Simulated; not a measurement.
System: Mo.

Input

```
crystal:
  lattice:
    - [-0.7101960646, 1.6718132078, 1.6718132078]
    - [1.6718132078, -0.7101960646, 1.6718132078]
    - [1.6718132078, 1.6718132078, -0.7101960646]
  atoms:
    - { symbol: Mo, position: [0.0, 0.0, 0.0] }
basis:
  ecutwfc: 420
kpoints:
  mp_grid: { grid: [22, 22, 22] }
hamiltonian:
  xc: pbe
  pseudopotentials: { kind: paw, paw: { folder: soft_1 } }
scf:
  occupations: { method: gaussian, width: 0.15 }
output:
  forces: true
  stress: true
  eigenvalues: true
  write_density: true
  write_potential: true
  elf: true
  volumetric_format: npy
```

Command:

```sh
dft run input.yaml --threads 1 --pin off --max-ram 2048MiB --backend cpu --events-out ev --progress --plain --runs-dir out
```

Below, planes, directions and counts refer to the conventional cell (a = 3.37 Å, b = 3.37 Å, c = 4.56 Å, α = 90.00°, β = 90.00°, γ = 120.00°).

Space group R-3m; computed pressure about 41 GPa in this cell; computed without spin polarisation; PAW files of the earlier set (soft_1).

Level of theory: DFT PBE, scalar-relativistic, plane waves, PAW.

Q: What will maps of the valence pseudo-density and electron localisation function show?

A: Mo–Mo (2.47 Å): ρ at the midpoint is about 0.59 e/Å³; the ELF is about 0.30 at the midpoint: no localised pair shows between them.

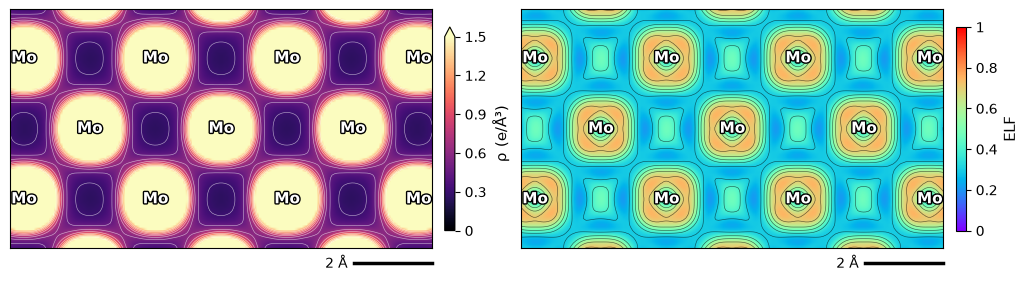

Computed valence pseudo-density and electron localisation function on the (101) plane of the conventional cell, in this order. 

The density is the valence pseudo-density of a PAW calculation; it isn't the true density close to the nuclei.

Run time: the PBE single point behind this needed 29 s of wall time on one thread of Arm Neoverse N1, with a peak memory of 0.41 GiB. The host was shared, so the time is rough. The program was a development build.
